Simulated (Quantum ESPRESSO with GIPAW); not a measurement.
# MgF₂: ¹⁹F shift tensor and powder pattern

Sellaite (MgF₂) in the tetragonal space group P4₂/mnm. Shieldings were computed by the GIPAW method with PBE in Quantum ESPRESSO, after the atoms had been relaxed in the given cell. A straight line, fitted to 6 measured shifts of other solids with a scatter of 6.5 ppm, turns shielding into shift; the zero is CFCl₃. The plot shows what the F site would give in a powder that doesn't spin, from the shielding tensor alone; couplings to other nuclei are left out, and 0.58 ppm of broadening is added. The tensor is scaled by the slope of the line, as the shift is.

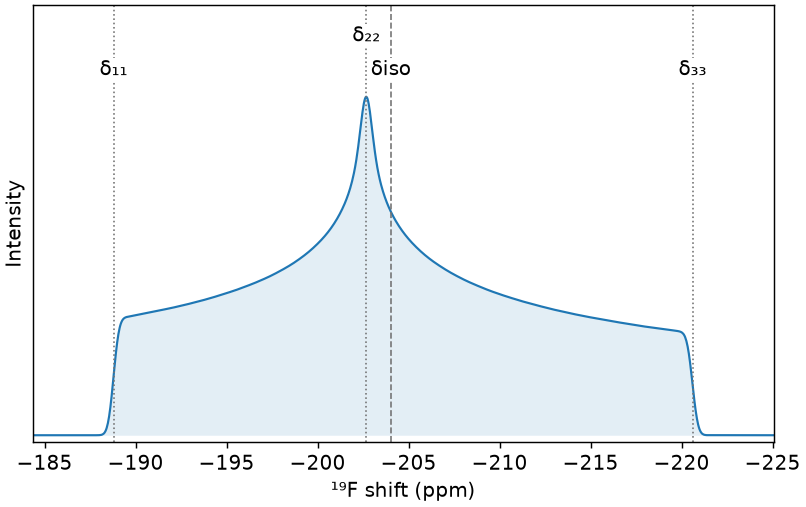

Each F atom has three Mg at 1.98 to 2.00 Å. The pattern begins at δ₁₁ = −188.8 ppm, peaks at δ₂₂ = −202.7 ppm and ends at δ₃₃ = −220.6 ppm: the shifts with the field along each of the tensor's own axes. The span is 31.8 ppm. Fast spinning at the magic angle would gather all this into one line at the mean, −204.0 ppm.

Measured cost of this study's runs, whether or not they are used above (PBE, MgF2, 6 atoms, k-mesh 4×4×5, cutoff 85 Ry), all on 4 MPI ranks of Arm Neoverse V1, shared host:

| program | run | wall time |
| --- | --- | --- |
| Quantum ESPRESSO's pw.x | SCF | 12 s |
| Quantum ESPRESSO's gipaw.x | NMR shieldings | 3.6 min |

Each time is that of one step. Some steps read the files of earlier runs, which need not all be listed here.

[This study's Quantum ESPRESSO runs used a patched development version (8.0dev).]
